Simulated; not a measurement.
Single-point calculation of Sc

The run: single-point calculation of Sc (2 atoms in the cell). Method and program: DFT PBEsol, scalar-relativistic, plane waves, PAW, no spin polarisation.

The structure derives from an entry of the Crystallography Open Database. It belongs to a series of runs on one base structure; here: atom 1 (Sc) moved by (-0.225, +0.000) A along x and y. Figures and captions count atoms from 1; the log counts them from 0 in places.

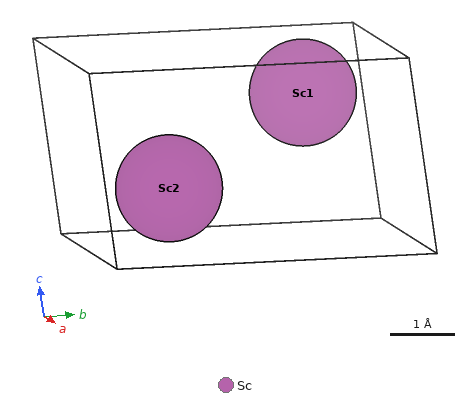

Figure 1. The structure as given in the input (spheres-only view of the cell of the calculation, set on other vectors, seen slightly off an axis; atoms are numbered from 1 in the order of the input). An atom can appear more than once, as a periodic image.

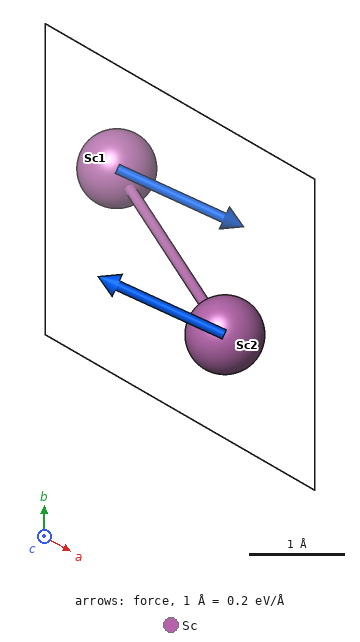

Figure 2. Forces on the atoms as blue arrows (ball-and-stick view of the cell of the calculation, along the c axis; atoms are numbered from 1 in the order of the input). The largest act on Sc1, Sc2 (0.30 eV/Å). The geometry is not a stationary point of this energy.

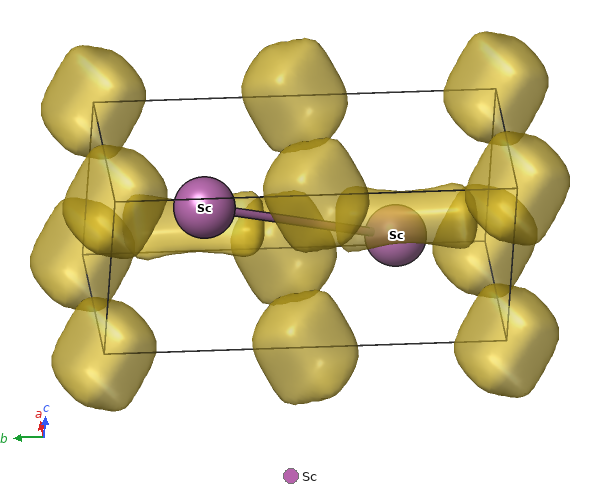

Figure 3. Isosurface of the electron localisation function at 0.6 (yellow), seen at an oblique angle. Core shells and regions of very low density are left out. Sticks mark near contacts. The outline is the cell set on symmetry axes. Along the contacts the grid gives the following. Sc–Sc (3.15 Å): the ELF is about 0.15 at the midpoint; no shared electron pair. Sc–Sc (3.26 Å): the ELF is about 0.25 at the midpoint; no shared electron pair. In a PAW calculation such maps are meaningful between the atoms, not at the nuclei.

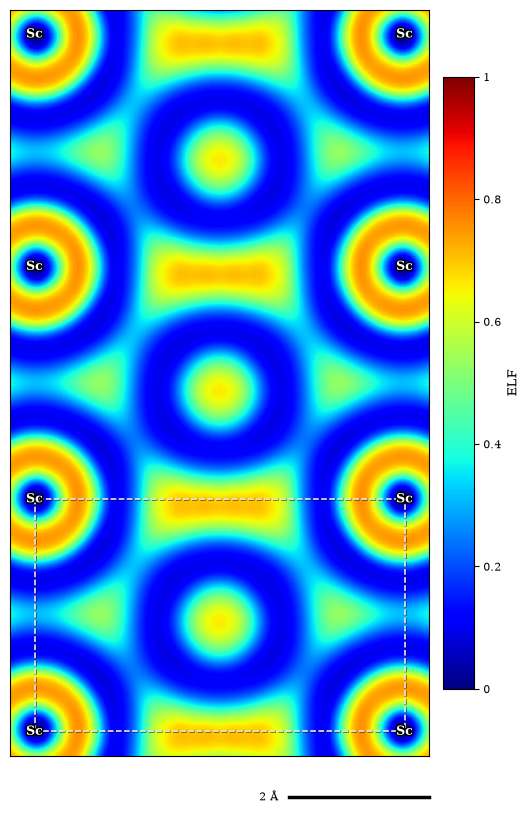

Figure 4. ELF on the (100) plane of the conventional cell. Sc–Sc (3.31 Å): the ELF is about 0.30 at the midpoint; no shared electron pair. The strong features right at Sc lie inside the PAW spheres (semicore, d or f shells) and say nothing about bonding.

The input and output of the run follow.

## Input
```yaml
crystal:
  lattice:
    - [3.3087978973, 0.0, 0.0]
    - [-1.6543989486, 2.865503035, 0.0]
    - [0.0, 0.0, 5.268]
  atoms:
    - { symbol: Sc, position: [0.2653328066, 0.6666666667, 0.25] }
    - { symbol: Sc, position: [0.6666666667, 0.3333333333, 0.75] }
basis:
  ecutwfc: 420
kpoints:
  mp_grid: { grid: [18, 18, 10] }
hamiltonian:
  xc: pbesol
scf:
  occupations: { method: gaussian, width: 0.15 }
output:
  forces: true
  stress: true
  eigenvalues: true
  write_density: true
  write_potential: true
  elf: true
  volumetric_format: npy
```

Run as:
```bash
dft run input.yaml --threads 1 --pin off --max-ram 2560MiB --backend cpu --events-out ev --progress --plain --runs-dir out
```

## Log
```
Engine: dft, aarch64-unknown-linux-gnu
Pseudopotentials: kind: paw
Pseudopotential: Sc, paw, valence charge 11, recommended cutoff 420 eV (normal), Sc.paw
Functional definition: PBEsol
  exchange = pbesol_x
  correlation = pbesol_c
Crystal: 2 atoms, lattice volume = 49.948 Å³
Basis set: ecut = 420 eV, 977 PW (Γ), exchange–correlation on 48×48×72 points (8 copies of the dense FFT grid, shifted against one another)
Bands: 15, of which v1, the nominal top of the filled ones, is band 11 counted from 1 (10 counted from 0)
Symmetry: 4 space group operations
Space group: P21/m (ITA 11), of the structure as read, at distance tolerance 3.7e-5 Å
k-points: 984 of 3240
Non-local potential: Sc, projectors of the file, l = 0: 3, l = 1: 2, l = 2: 3, l = 3: 1
PAW form: soft (Blöchl's): semilocal exchange-correlation on the pseudo side does not see the compensation charge
PAW frozen core: Sc, regenerated for the run's functional, and the local potential with it (the file was generated under x = pbe(κ = 0.804, μ = 0.2195149727645171), c = pbe(β = 0.06672455060314922))
PAW one-centre angular grid: Sc, 590 points (default); XC on 64 Gauss nodes
Initial density: superposition of atomic densities (neutral atoms: chi_scale 0, normalization atom), corrected by the library's trained network
Initial wavefunctions: pseudopotential atomic-orbital guess
Functional: x = pbesol(κ = 0.804, μ = 0.12345679012345678), c = pbesol(β = 0.046)
SCF iter   1: F=—  HF=-4222.701687 eV  |F-HF|=—  |Δ(HF+E_count)|=         —  Δρ=4.11e-3  dr2=7.96e-3  ethr=1.77e-3  ⟨swp⟩=3.1  Hψ=57865  notcnv=0
preconditioner: auto → none  [metal: Δε(μ)=0.000 eV  Ē_g=2.487 eV  σ=0.150 eV  W_gap=0.00  n_scr=8 (ndim 8)  ℏωp=12.9 eV  f_vac=0.000  D(μ)=4.21/eV (n_scr^D=42)  sad-step TF]
SCF iter   2: F=—  HF=-4222.699085 eV  |F-HF|=—  |Δ(HF+E_count)|=   2.60e-3  Δρ=1.99e-3  dr2=2.06e-3  ethr=3.62e-5  ⟨swp⟩=2.0  Hψ=28032  notcnv=0
SCF iter   3: F=—  HF=-4222.698525 eV  |F-HF|=—  |Δ(HF+E_count)|=   5.60e-4  Δρ=1.73e-4  dr2=9.42e-6  ethr=9.35e-6  ⟨swp⟩=3.0  Hψ=26612  notcnv=0
SCF iter   4: F=—  HF=-4222.698491 eV  |F-HF|=—  |Δ(HF+E_count)|=   3.42e-5  Δρ=4.02e-5  dr2=6.02e-7  ethr=4.28e-8  ⟨swp⟩=2.7  Hψ=24922  notcnv=0
iter 5 did not close the SCF: its close was put off for the readings that it lacked (scf_convergence_deferred on its scf_iter line)
SCF iter   5: F=-4222.698491 eV  HF=-4222.698491 eV  |F-HF|=2.38e-8  |Δ(HF+E_count)|=   9.24e-8  Δρ=1.15e-5  dr2=4.83e-8  ethr=2.74e-9  ⟨swp⟩=2.0  Hψ=23739  notcnv=0
SCF iter   6: F=-4222.698491 eV  HF=-4222.698491 eV  |F-HF|=6.46e-11  |Δ(HF+E_count)|=   7.05e-9  Δρ=1.41e-6  dr2=5.24e-10  ethr=2.20e-10  ⟨swp⟩=4.6  Hψ=76592  notcnv=0
SCF 1 converged in 6 iterations: F = -4222.698491 eV  dr2 = 5.24e-10
  greatest PAW one-centre occupation: 0.998 electrons in one spin orbital (limit 2), on the Sc atom at site 1 (counted from 0), in its partial waves of l = 0
SCF converged after 6 iterations
Free energy (F): -4222.698491 eV
Harris-Foulkes:  -4222.698491 eV  (|F-HF|=6.46e-11)
Internal energy: -4222.650817 eV  (E = F + TS)
E sigma→0 (E₀):  -4222.674654 eV
Entropy (-TS):   -0.047674 eV (-23.837 meV/atom)
Fermi energy:    9.004873 eV
--- Per-component energies (eV) ---
  E_band       = -341.336092
  E_kinetic    = 519.417826
  E_local      = -1698.985670  (includes V_loc(G=0)·N_el)
  E_nonlocal   = 168.540786
  E_hartree    = 578.475517
  E_xc         = -205.549325
  E_vxc        = -255.582074  (∫ρ·V_xc dr)
  E_paw        = -1863.947260  (= ΣΔE_a)
  E_vpaw       = -231.678095  (= ΣTr[D̂ρ^β])
  E_aug_tail   = 0.000021  (compensation charges beyond the density's cutoff)
  E_ewald      = -1720.860763
  E_core_change = 0.258050  (= ΣΔE_core)
  E_smearing   = -0.047674  (= −TS)
  E_closure    = -0.000000  (closes the sum)
  Σ components = -4222.698491   (vs F -4222.698491, Δ=0.00e0)
--- Forces (eV/Å), atoms counted from 1 ---
  atom   1  Sc     0.29812817     0.02806197     0.00000000
  atom   2  Sc    -0.29812817    -0.02806197     0.00000000
  max |Σ_I F_I| component: 5.55e-17 eV/Å
--- Stress (GPa, compression-positive) ---
       -2.519996       1.024742       0.000000
        1.024742      -2.327637       0.000000
        0.000000       0.000000      -3.392617
  P = ⅓ Tr σ = -2.7468 GPa (-27.468 kbar)
--- Band table (eV; the first three rows and the last of 984) ---
  k-point 0: bands = ["-40.2388", "-40.1735", "-19.1490", "-18.8208", "-18.7869", "-18.7583", "-18.7383", "-18.7298", "3.8985", "7.3457", "9.4410", "10.5364", "10.5415", "10.6870", "10.9683"]
  k-point 1: bands = ["-40.2373", "-40.1751", "-19.1392", "-18.8192", "-18.7864", "-18.7590", "-18.7403", "-18.7397", "3.9636", "7.2402", "9.4270", "10.5050", "10.5214", "10.6558", "10.9262"]
  k-point 2: bands = ["-40.2326", "-40.1798", "-19.1106", "-18.8155", "-18.7865", "-18.7662", "-18.7609", "-18.7459", "4.1562", "6.9325", "9.4297", "10.4147", "10.4908", "10.5876", "10.8182"]
  k-point 983: bands = ["-40.1723", "-40.1723", "-19.0890", "-19.0890", "-18.8639", "-18.8639", "-18.8309", "-18.8309", "7.6174", "7.6174", "8.8733", "8.8733", "10.3719", "10.3719", "11.4039"]
```

## Key numbers

```csv
quantity,value
outcome,converged
space group (tolerance 0.01 Å),P2₁/m (11)
electrons treated,22
free energy,−4222.6985 eV
Fermi energy,9.005 eV
gap on the k-point mesh,none (metallic)
pressure,−2.75 GPa
largest force (length of the vector),0.299 eV/Å
hardware,"1 thread of Arm Neoverse V1, 24 GiB of memory available, shared host"
wall time,49 s
peak memory,0.81 GiB
```
